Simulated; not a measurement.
# How much light does one layer of HgSe absorb?

A sheet of HgSe, a = 4.562 Å in the plane. Its cell was built from a single layer of ZnSe, with all Zn replaced by Hg. The run used PBE, from independent transitions between the bands, on a mesh of 10 × 10 × 1 k-points, with Gaussian lines of 0.08 eV full width, widened afterwards by a Gaussian of 0.20 eV. The curve is for a free sheet in a vacuum, with light falling on it at a right angle.

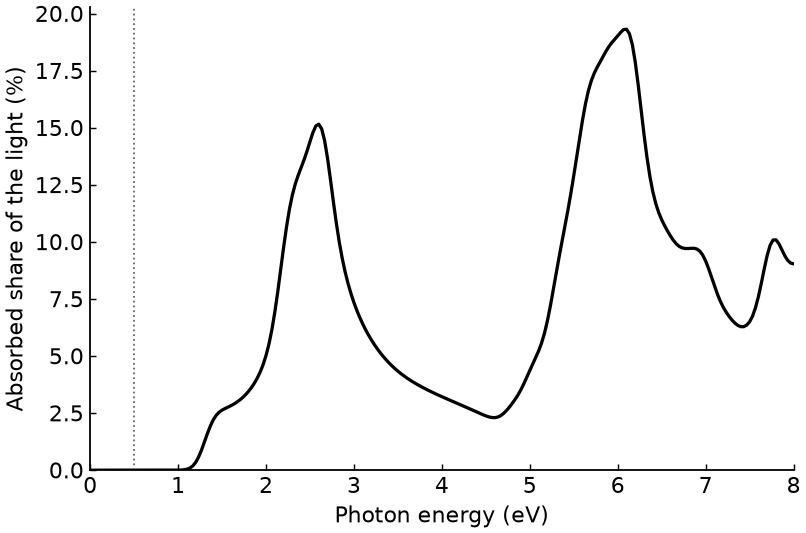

The dotted line marks the smallest vertical gap on the mesh, 0.50 eV. Absorption sets in only near 1.2 eV, since the transitions below are too weak for a field in the plane. In the range drawn absorption is strongest at 6.1 eV, where the sheet takes up 19.3 % of the light. The first maximum lies at 2.6 eV with 15.2 %. At 2 eV it absorbs 5.0 %.

The attraction between electron and hole, which binds excitons especially strongly in sheets, is left out. Local fields are left out too. Two errors of the gap work against each other: PBE as a rule makes it too small, and leaving out spin–orbit coupling, which is sizeable for Hg, as a rule makes it too large. Whether the sheet is stable in this form isn't tested.

Values given without a source come from calculations.

Measured cost: 25 s on 4 threads of Intel Xeon Platinum 8559C (Emerald Rapids), shared host (SCF and optical response, PBE, HgSe, 4 atoms, k-mesh 6×6×1, cutoff 420 eV, dense mesh 10×10×1).
